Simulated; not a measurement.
# AlBH5NSi: single points with varied inputs

Aim: run AlBH5NSi under a spread of inputs, and see what each costs and gives.

The runs use an electronic-structure code, Gaussian basis; the settings change from run to run.

### Step 1. The relaxed structure

The geometry comes from an earlier relaxation with PBE0-D4 in a triple-zeta def2 set; it is a stationary point, not always the lowest conformer.

SMILES `B1[NH][AlH][SiH2]1`, 9 atoms, charge 0, spin multiplicity 1.

Atoms are counted from 1 here; the program's logs count them from 0.

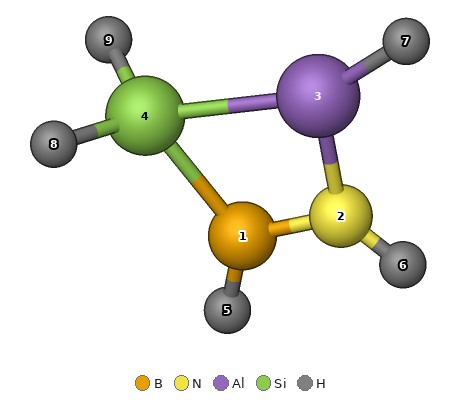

The geometry (boron amber, nitrogen yellow, aluminium purple, silicon green, hydrogen grey); atoms are numbered from 1 in the order of the file.

### Step 2. BHLYP/cc-pVDZ

This run has high accuracy.

Contents of in.yaml:

```yaml
crystal:
  periodic: [false, false, false]
  atoms:
    - {symbol: B, position_ang: [-0.793778, 0.819400, -0.042710]}
    - {symbol: N, position_ang: [0.042586, 0.658404, -1.167616]}
    - {symbol: Al, position_ang: [1.140122, -0.726868, -0.703696]}
    - {symbol: Si, position_ang: [-0.170415, -0.595515, 1.309759]}
    - {symbol: H, position_ang: [-1.661148, 1.646949, 0.005676]}
    - {symbol: H, position_ang: [-0.065745, 1.249910, -1.980521]}
    - {symbol: H, position_ang: [2.267595, -1.311480, -1.659779]}
    - {symbol: H, position_ang: [-1.125807, -1.685643, 1.653373]}
    - {symbol: H, position_ang: [0.455188, -0.101457, 2.568415]}
basis:
  gaussian: {orbitals: cc-pVDZ}
hamiltonian: {xc: {name: BHLYP}}
accuracy: high
output: {forces: true}
```

Run with:

```bash
> dft run in.yaml --threads 2 --pin off --events-out ev --progress --plain --max-ram 4352MiB
```

Output (excerpt; [...] marks lines left out):

```text
Functional definition: BHLYP
  name "BHLYP"
  cite "Becke, J. Chem. Phys. 98, 1372 (1993) doi:10.1063/1.464304"
  cite "Becke, Phys. Rev. A 38, 3098 (1988) doi:10.1103/PhysRevA.38.3098"
  cite "Lee, Yang & Parr, Phys. Rev. B 37, 785 (1988) doi:10.1103/PhysRevB.37.785"
[...]
2093 factors; integrals over basis functions are off by at most 3.5e-9 eV
[...]
mean field -16721.76045041 eV, -614.5133621362 hartree, gradient 2.0e-8 eV, S^2 0.000000; 0 other end points of the search recorded, 0 dependent functions left out
[...]
reference -16721.76048043 eV, -614.5133632396 hartree; 22, 22 occupied and 67, 67 virtual orbitals, 2093 factors
Total energy: -16721.76048043 eV, -614.5133632396 hartree
Atom 0 at    -0.793778     0.819400    -0.042710 Å, force    -0.071520     0.132435    -0.099496 eV/Å
Atom 1 at     0.042586     0.658404    -1.167616 Å, force    -0.195430     0.206561    -0.019694 eV/Å
Atom 2 at     1.140122    -0.726868    -0.703696 Å, force     0.396968    -0.345769    -0.096048 eV/Å
Atom 3 at    -0.170415    -0.595515     1.309759 Å, force    -0.027978    -0.029498     0.102958 eV/Å
Atom 4 at    -1.661148     1.646949     0.005676 Å, force    -0.025357     0.028761    -0.003474 eV/Å
Atom 5 at    -0.065745     1.249910    -1.980521 Å, force    -0.020479    -0.027130     0.076936 eV/Å
Atom 6 at     2.267595    -1.311480    -1.659779 Å, force    -0.060714     0.035601     0.048528 eV/Å
Atom 7 at    -1.125807    -1.685643     1.653373 Å, force     0.010057     0.007629    -0.000886 eV/Å
Atom 8 at     0.455188    -0.101457     2.568415 Å, force    -0.005547    -0.008591    -0.008824 eV/Å
Dipole moment:     0.144244     0.036527    -0.305287 e Å
```

Run time: 4.1 s. Hardware: 2 threads of Intel Xeon 6975P-C, shared host.

Largest force 0.535 eV/Å, dipole 1.63 D.

### Step 3. SVWN5/6-31++G**

This run has finite nuclei, high accuracy, the search for lower states set to light.

Changes to in.yaml since step 2:

```diff
@@ -13,5 +13,6 @@
 basis:
-  gaussian: {orbitals: cc-pVDZ}
-hamiltonian: {xc: {name: BHLYP}}
+  gaussian: {orbitals: "6-31++G**", nuclear_model: gaussian}
+hamiltonian: {xc: {name: SVWN5}}
 accuracy: high
+scf: {lower_state_search: light}
 output: {forces: true}
```

Launched as before.

Output (excerpt; [...] marks lines left out):

```text
Functional definition: SVWN5
  name "SVWN5"
  cite "Dirac, Proc. Camb. Phil. Soc. 26, 376 (1930) doi:10.1017/S0305004100016108"
  cite "Slater, Phys. Rev. 81, 385 (1951) doi:10.1103/PhysRev.81.385"
  cite "Vosko, Wilk & Nusair, Can. J. Phys. 58, 1200 (1980) doi:10.1139/p80-159"
[...]
2358 factors; integrals over basis functions are off by at most 3.4e-9 eV
[...]
mean field -16641.73290568 eV, -611.5724041122 hartree, gradient 8.9e-8 eV, S^2 0.000000; 0 other end points of the search recorded, 0 dependent functions left out
[...]
reference -16641.73291193 eV, -611.5724043418 hartree; 22, 22 occupied and 92, 92 virtual orbitals, 2358 factors
Total energy: -16641.73291193 eV, -611.5724043418 hartree
Atom 0 at    -0.793778     0.819400    -0.042710 Å, force     0.165770    -0.258131     0.160016 eV/Å
Atom 1 at     0.042586     0.658404    -1.167616 Å, force    -0.075870    -0.138097     0.361701 eV/Å
Atom 2 at     1.140122    -0.726868    -0.703696 Å, force     0.028112    -0.180853     0.262160 eV/Å
Atom 3 at    -0.170415    -0.595515     1.309759 Å, force     0.002892     0.190213    -0.331894 eV/Å
Atom 4 at    -1.661148     1.646949     0.005676 Å, force    -0.180072     0.178152     0.000136 eV/Å
Atom 5 at    -0.065745     1.249910    -1.980521 Å, force    -0.048926     0.377120    -0.552423 eV/Å
Atom 6 at     2.267595    -1.311480    -1.659779 Å, force     0.140902    -0.055966    -0.148940 eV/Å
Atom 7 at    -1.125807    -1.685643     1.653373 Å, force    -0.138867    -0.178964     0.053968 eV/Å
Atom 8 at     0.455188    -0.101457     2.568415 Å, force     0.106059     0.066525     0.195277 eV/Å
Dipole moment:     0.134101     0.047879    -0.307492 e Å
```

Run time: 3.4 s. Hardware: 2 threads of Intel Xeon 6975P-C, shared host.

Largest force 0.671 eV/Å, dipole 1.63 D.

### Step 4. PBE0-DH/def2-TZVPP

Set apart from the defaults: density fitting with cc-pVTZ-jkfit.

Changes to in.yaml since step 3:

```diff
@@ -13,6 +13,3 @@
 basis:
-  gaussian: {orbitals: "6-31++G**", nuclear_model: gaussian}
-hamiltonian: {xc: {name: SVWN5}}
-accuracy: high
-scf: {lower_state_search: light}
-output: {forces: true}
+  gaussian: {orbitals: def2-TZVPP, fitting: {mean_field: cc-pVTZ-jkfit}}
+hamiltonian: {xc: {name: PBE0-DH}}
```

Same command.

Output (excerpt; [...] marks lines left out):

```text
Functional definition: PBE0-DH
  name "PBE0-DH"
  cite "Brémond & Adamo, J. Chem. Phys. 135, 024106 (2011) doi:10.1063/1.3604569"
  cite "Perdew, Burke & Ernzerhof, Phys. Rev. Lett. 77, 3865 (1996) doi:10.1103/PhysRevLett.77.3865"
[...]
550 factors; integrals over basis functions are off by at most 9.9e-1 eV
[...]
mean field -16711.90475319 eV, -614.1511719437 hartree, gradient 1.0e-6 eV, S^2 0.000000; 0 other end points of the search recorded, 0 dependent functions left out
12 core orbitals not correlated: weight in the atoms' cores, before any rotation towards them, 1.000 or more for the frozen orbitals, at most 0.000 for the correlated occupied ones
reference -16711.90477810 eV, -614.1511728591 hartree; 10, 10 occupied and 194, 194 virtual orbitals, 550 factors
second order -17.12600321 eV of doubles, -0.00000000 eV of singles
Total energy: -16714.04552850 eV, -614.2298439853 hartree
```

Run time: 2.2 s. Hardware: 2 threads of Intel Xeon 6975P-C, shared host.

### Step 5. BHLYP/aug-pcseg-2

Set apart from the defaults: D3(BJ) with three-body dispersion.

Changes to in.yaml since step 4:

```diff
@@ -13,3 +13,3 @@
 basis:
-  gaussian: {orbitals: def2-TZVPP, fitting: {mean_field: cc-pVTZ-jkfit}}
-hamiltonian: {xc: {name: PBE0-DH}}
+  gaussian: {orbitals: aug-pcseg-2}
+hamiltonian: {xc: {name: BHLYP}, dispersion: d3bjatm}
```

Same command.

Output:

```text
Functional definition: BHLYP
  name "BHLYP"
  cite "Becke, J. Chem. Phys. 98, 1372 (1993) doi:10.1063/1.464304"
  cite "Becke, Phys. Rev. A 38, 3098 (1988) doi:10.1103/PhysRevA.38.3098"
  cite "Lee, Yang & Parr, Phys. Rev. B 37, 785 (1988) doi:10.1103/PhysRevB.37.785"
  parameter a = 0.5
  exchange = (1 - a)*b88_x + a*exact_x
  correlation = lyp_c
1451 factors; their error is unknown
mean field evaluation 1: about -16715.7161 eV, gradient 5.9e1 eV
mean field evaluation 2: about -16709.1370 eV, gradient 7.6e1 eV
mean field evaluation 4: about -16723.1805 eV, gradient 2.9e0 eV
mean field evaluation 8: about -16723.2037 eV, gradient 2.2e-2 eV
mean field evaluation 16: about -16723.3598 eV, gradient 2.0e-5 eV
mean field -16723.35975010 eV, -614.5721353160 hartree, gradient 1.9e-5 eV, S^2 0.000000; 0 other end points of the search recorded, 0 dependent functions left out
reference -16723.35997484 eV, -614.5721435747 hartree; 22, 22 occupied and 285, 285 virtual orbitals, 1451 factors
Total energy: -16723.67394545 eV, -614.5836817819 hartree
```

It took 4.3 s on 2 threads of Intel Xeon 6975P-C, shared host; peak memory 0.7 GiB.

### Step 6. r2SCAN50/def2-TZVPD

This run has charge -1, multiplicity 2, restricted open-shell orbitals, atoms shaken by 0.03 Å, D3(BJ) with three-body dispersion, high accuracy.

Contents of in.yaml:

```yaml
crystal:
  periodic: [false, false, false]
  atoms:
    - {symbol: B, position_ang: [-0.858901, 0.814904, -0.037388]}
    - {symbol: N, position_ang: [0.015760, 0.685447, -1.189795]}
    - {symbol: Al, position_ang: [1.162840, -0.744221, -0.713551]}
    - {symbol: Si, position_ang: [-0.204588, -0.607947, 1.271279]}
    - {symbol: H, position_ang: [-1.645665, 1.621429, 0.026014]}
    - {symbol: H, position_ang: [-0.068036, 1.281688, -1.994349]}
    - {symbol: H, position_ang: [2.260222, -1.342681, -1.669735]}
    - {symbol: H, position_ang: [-1.117847, -1.664064, 1.663774]}
    - {symbol: H, position_ang: [0.440333, -0.089459, 2.528373]}
basis:
  gaussian: {orbitals: def2-TZVPD}
total_charge: -1
magnetization: {spin_polarized: false, initial_magnetization: 1}
hamiltonian: {xc: {name: r2SCAN50}, dispersion: d3bjatm}
accuracy: high
```

Launched as before.

Output (excerpt; [...] marks lines left out):

```text
Functional definition: r2SCAN50
  name "r2SCAN50"
  cite "Bursch, Neugebauer, Ehlert & Grimme, J. Chem. Phys. 156, 134105 (2022) doi:10.1063/5.0086040"
  cite "Furness, Kaplan, Ning, Perdew & Sun, J. Phys. Chem. Lett. 11, 8208 (2020) doi:10.1021/acs.jpclett.0c02405"
  cite "Furness, Kaplan, Ning, Perdew & Sun, J. Phys. Chem. Lett. 11, 9248 (2020) doi:10.1021/acs.jpclett.0c03077"
  parent r2scan
[...]
3425 factors; integrals over basis functions are off by at most 3.6e-9 eV
[...]
mean field -16720.57172640 eV, -614.4696773347 hartree, gradient 3.7e-8 eV, S^2 0.750000; 8 other end points of the search recorded, 0 dependent functions left out
reference -16720.57173114 eV, -614.4696775087 hartree; 23, 22 occupied and 182, 183 virtual orbitals, 3425 factors
Total energy: -16720.64453498 eV, -614.4723530007 hartree
```

Run time: 51 s. Hardware: 2 threads of Intel Xeon 6975P-C, shared host; peak memory 1.6 GiB.

### Step 7. RPBE/aug-cc-pVTZ

This run has charge +1, multiplicity 2, D4 dispersion.

Contents of in.yaml:

```yaml
crystal:
  periodic: [false, false, false]
  atoms:
    - {symbol: B, position_ang: [-0.793778, 0.819400, -0.042710]}
    - {symbol: N, position_ang: [0.042586, 0.658404, -1.167616]}
    - {symbol: Al, position_ang: [1.140122, -0.726868, -0.703696]}
    - {symbol: Si, position_ang: [-0.170415, -0.595515, 1.309759]}
    - {symbol: H, position_ang: [-1.661148, 1.646949, 0.005676]}
    - {symbol: H, position_ang: [-0.065745, 1.249910, -1.980521]}
    - {symbol: H, position_ang: [2.267595, -1.311480, -1.659779]}
    - {symbol: H, position_ang: [-1.125807, -1.685643, 1.653373]}
    - {symbol: H, position_ang: [0.455188, -0.101457, 2.568415]}
basis:
  gaussian: {orbitals: aug-cc-pVTZ}
total_charge: 1
magnetization: {spin_polarized: true, initial_magnetization: 1}
hamiltonian: {xc: {name: RPBE}, dispersion: d4}
```

Launched as before.

Output:

```text
Functional definition: RPBE
  name "RPBE"
  cite "Hammer, Hansen & Nørskov, Phys. Rev. B 59, 7413 (1999) doi:10.1103/PhysRevB.59.7413"
  cite "Perdew, Burke & Ernzerhof, Phys. Rev. Lett. 77, 3865 (1996) doi:10.1103/PhysRevLett.77.3865"
  parameter kappa = 0.804
  parameter beta = 0.06672455060314922
  exchange = rpbe_x(kappa = kappa, mu = beta*pi^2/3)
  correlation = pbe_c(beta = beta)
1446 factors; their error is unknown
mean field evaluation 1: about -16691.2469 eV, gradient 7.4e1 eV
mean field evaluation 2: about -16484.4150 eV, gradient 1.4e2 eV
mean field evaluation 4: about -16710.8266 eV, gradient 2.4e1 eV
mean field evaluation 8: about -16714.9831 eV, gradient 7.1e-1 eV
mean field evaluation 16: about -16714.9557 eV, gradient 9.8e-4 eV
mean field evaluation 32: about -16714.5690 eV, gradient 6.4e0 eV
mean field -16714.95565979 eV, -614.2632906934 hartree, gradient 1.0e-5 eV, S^2 0.755306; 2 other end points of the search recorded, 0 dependent functions left out
reference -16714.95571335 eV, -614.2632926617 hartree; 22, 21 occupied and 285, 286 virtual orbitals, 1446 factors
Total energy: -16715.53922459 eV, -614.2847363043 hartree
```

Wall time 8 s (2 threads of Intel Xeon 6975P-C, shared host); peak memory 0.66 GiB.

⟨S²⟩ 0.755.

### Step 8. rPW86-PBE/def2-SVP

This run has charge -1, multiplicity 2, density fitting with cc-pVTZ-jkfit, a point charge of 0.50 e beside it, D3(BJ) with three-body dispersion.

Changes to in.yaml since step 7:

```diff
@@ -13,5 +13,5 @@
 basis:
-  gaussian: {orbitals: aug-cc-pVTZ}
-total_charge: 1
+  gaussian: {orbitals: def2-SVP, fitting: {mean_field: cc-pVTZ-jkfit}, point_charges: [{charge: 0.50, position_ang: [5.320, 0.120, -0.248]}]}
+total_charge: -1
 magnetization: {spin_polarized: true, initial_magnetization: 1}
-hamiltonian: {xc: {name: RPBE}, dispersion: d4}
+hamiltonian: {xc: {name: rPW86-PBE}, dispersion: d3bjatm}
```

Same command.

Output:

```text
Functional definition: rPW86-PBE
  name "rPW86-PBE"
  cite "Murray, Lee & Langreth, J. Chem. Theory Comput. 5, 2754 (2009) doi:10.1021/ct900365q"
  cite "Perdew, Burke & Ernzerhof, Phys. Rev. Lett. 77, 3865 (1996) doi:10.1103/PhysRevLett.77.3865"
  parent pbe
  exchange = rpw86_x
  correlation = pbe_c
550 factors; integrals over basis functions are off by at most 1.2e-1 eV
mean field evaluation 1: about -16734.8834 eV, gradient 2.7e1 eV
mean field evaluation 2: about -16721.7310 eV, gradient 5.8e1 eV
mean field evaluation 4: about -16738.7139 eV, gradient 4.3e0 eV
mean field evaluation 8: about -16738.8453 eV, gradient 1.3e-1 eV
mean field evaluation 16: about -16738.8455 eV, gradient 2.6e-4 eV
mean field -16738.84550090 eV, -615.1412261609 hartree, gradient 4.7e-5 eV, S^2 0.755719; 1 other end points of the search recorded, 0 dependent functions left out
reference -16738.84561437 eV, -615.1412303312 hartree; 23, 22 occupied and 66, 67 virtual orbitals, 550 factors
Total energy: -16739.04010396 eV, -615.1483776916 hartree
```

Wall time 2.5 s (2 threads of Intel Xeon 6975P-C, shared host).

⟨S²⟩ 0.756.

### Step 9. B3LYP5/x2c-TZVPPall

This run has density fitting with cc-pVTZ-jkfit.

Changes to in.yaml since step 8:

```diff
@@ -13,5 +13,3 @@
 basis:
-  gaussian: {orbitals: def2-SVP, fitting: {mean_field: cc-pVTZ-jkfit}, point_charges: [{charge: 0.50, position_ang: [5.320, 0.120, -0.248]}]}
-total_charge: -1
-magnetization: {spin_polarized: true, initial_magnetization: 1}
-hamiltonian: {xc: {name: rPW86-PBE}, dispersion: d3bjatm}
+  gaussian: {orbitals: x2c-TZVPPall, fitting: {mean_field: cc-pVTZ-jkfit}}
+hamiltonian: {xc: {name: B3LYP5}}
```

Launched as before.

Output (excerpt; [...] marks lines left out):

```text
Functional definition: B3LYP5
  name "B3LYP5"
  cite "Stephens, Devlin, Chabalowski & Frisch, J. Phys. Chem. 98, 11623 (1994) doi:10.1021/j100096a001"
  cite "Becke, Phys. Rev. A 38, 3098 (1988) doi:10.1103/PhysRevA.38.3098"
  cite "Lee, Yang & Parr, Phys. Rev. B 37, 785 (1988) doi:10.1103/PhysRevB.37.785"
  cite "Vosko, Wilk & Nusair, Can. J. Phys. 58, 1200 (1980) doi:10.1139/p80-159"
[...]
550 factors; integrals over basis functions are off by at most 9.9e-1 eV
[...]
mean field -16750.81396520 eV, -615.5810591114 hartree, gradient 5.9e-5 eV, S^2 0.000000; 0 other end points of the search recorded, 0 dependent functions left out
reference -16750.81425442 eV, -615.5810697402 hartree; 22, 22 occupied and 194, 194 virtual orbitals, 550 factors
Total energy: -16750.81425442 eV, -615.5810697402 hartree
Relativity: scalar
```

It took 1.6 s on 2 threads of Intel Xeon 6975P-C, shared host.

### Step 10. wPBEh/6-31G*

Set apart from the defaults: multiplicity 3.

Changes to in.yaml since step 9:

```diff
@@ -13,3 +13,5 @@
 basis:
-  gaussian: {orbitals: x2c-TZVPPall, fitting: {mean_field: cc-pVTZ-jkfit}}
-hamiltonian: {xc: {name: B3LYP5}}
+  gaussian: {orbitals: "6-31G*"}
+magnetization: {spin_polarized: true, initial_magnetization: 2}
+hamiltonian: {xc: {name: wPBEh}}
+output: {forces: true}
```

The command is unchanged.

Output (excerpt; [...] marks lines left out):

```text
Functional definition: wPBEh
  name "wPBEh"
  cite "Heyd, Scuseria & Ernzerhof, J. Chem. Phys. 118, 8207 (2003) doi:10.1063/1.1564060"
  cite "Krukau, Vydrov, Izmaylov & Scuseria, J. Chem. Phys. 125, 224106 (2006) doi:10.1063/1.2404663"
  cite "Heyd & Scuseria, J. Chem. Phys. 120, 7274 (2004) doi:10.1063/1.1668634"
  cite "Ernzerhof & Perdew, J. Chem. Phys. 109, 3313 (1998) doi:10.1063/1.476928"
  cite "Perdew, Burke & Ernzerhof, Phys. Rev. Lett. 77, 3865 (1996) doi:10.1103/PhysRevLett.77.3865"
  parent pbe
[...]
768 factors; integrals over basis functions are off by at most 5.8e-4 eV
116 factors; integrals over basis functions are off by at most 3.9e-7 eV
[...]
mean field -16710.53103647 eV, -614.1006887856 hartree, gradient 6.5e-5 eV, S^2 2.004950; 6 other end points of the search recorded, 0 dependent functions left out
[...]
reference -16710.53108525 eV, -614.1006905781 hartree; 23, 21 occupied and 55, 57 virtual orbitals, 768 factors
Total energy: -16710.53108525 eV, -614.1006905781 hartree
Atom 0 at    -0.793778     0.819400    -0.042710 Å, force     1.409585    -0.025011    -2.325855 eV/Å
Atom 1 at     0.042586     0.658404    -1.167616 Å, force    -1.532115     1.088565     0.730496 eV/Å
Atom 2 at     1.140122    -0.726868    -0.703696 Å, force     0.826567    -0.248962    -0.942828 eV/Å
Atom 3 at    -0.170415    -0.595515     1.309759 Å, force    -0.460110    -0.277974     1.235470 eV/Å
Atom 4 at    -1.661148     1.646949     0.005676 Å, force    -0.174710    -0.160928     0.577185 eV/Å
Atom 5 at    -0.065745     1.249910    -1.980521 Å, force    -0.009122     0.029791    -0.044582 eV/Å
Atom 6 at     2.267595    -1.311480    -1.659779 Å, force     0.033911    -0.254983     0.356878 eV/Å
Atom 7 at    -1.125807    -1.685643     1.653373 Å, force    -0.032071    -0.055530     0.215191 eV/Å
Atom 8 at     0.455188    -0.101457     2.568415 Å, force    -0.061935    -0.094967     0.198044 eV/Å
Dipole moment:    -0.288903     0.167908     0.202060 e Å
```

Run time: 3.2 s. Hardware: 2 threads of Intel Xeon 6975P-C, shared host.

Largest force 2.720 eV/Å, dipole 1.88 D, ⟨S²⟩ 2.005.

### Step 11. All runs side by side

```csv
level,charge,multiplicity,geometry,functions,energy (eV),time
BHLYP/cc-pVDZ,0,1,relaxed,89,-16721.760,4.1 s
SVWN5/6-31++G**,0,1,relaxed,114,-16641.733,3.4 s
PBE0-DH/def2-TZVPP,0,1,relaxed,216,-16714.046,2.2 s
BHLYP/aug-pcseg-2,0,1,relaxed,307,-16723.674,4.3 s
r2SCAN50/def2-TZVPD,-1,2,shaken,205,-16720.645,51 s
RPBE/aug-cc-pVTZ,1,2,relaxed,307,-16715.539,8 s
rPW86-PBE/def2-SVP,-1,2,"relaxed, point charge",89,-16739.040,2.5 s
B3LYP5/x2c-TZVPPall,0,1,relaxed,216,-16750.814,1.6 s
wPBEh/6-31G*,0,3,relaxed,78,-16710.531,3.2 s
```

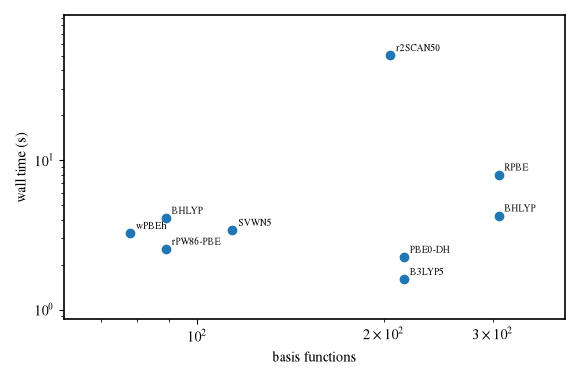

Wall time against the number of basis functions (shared host).

### Step 12. Outcome

| quantity | value |
| --- | --- |
| runs | 9 |
| quickest | B3LYP5/x2c-TZVPPall, 1.6 s |
| slowest | r2SCAN50/def2-TZVPD, 51 s |
| spread of total energies, same state and geometry | 109.1 eV |
| dipole, same state and geometry | 1.63 to 1.63 D |

What this shows: Run time spans a factor of 32, from B3LYP5/x2c-TZVPPall to r2SCAN50/def2-TZVPD. The jobs differ in tasks and options as well as level. The totals spread over 109 eV; they can't be compared across methods or bases. Some of these runs are scalar-relativistic and others not, which shifts the totals of all-electron atoms past neon by eV; core potentials, where a basis has them, take the core out of the total altogether. At the PBE0-D4/def2-TZVP geometry and in the same state, runs without warnings or point charges leave forces up to 0.67 eV/Å (SVWN5/6-31++G**).
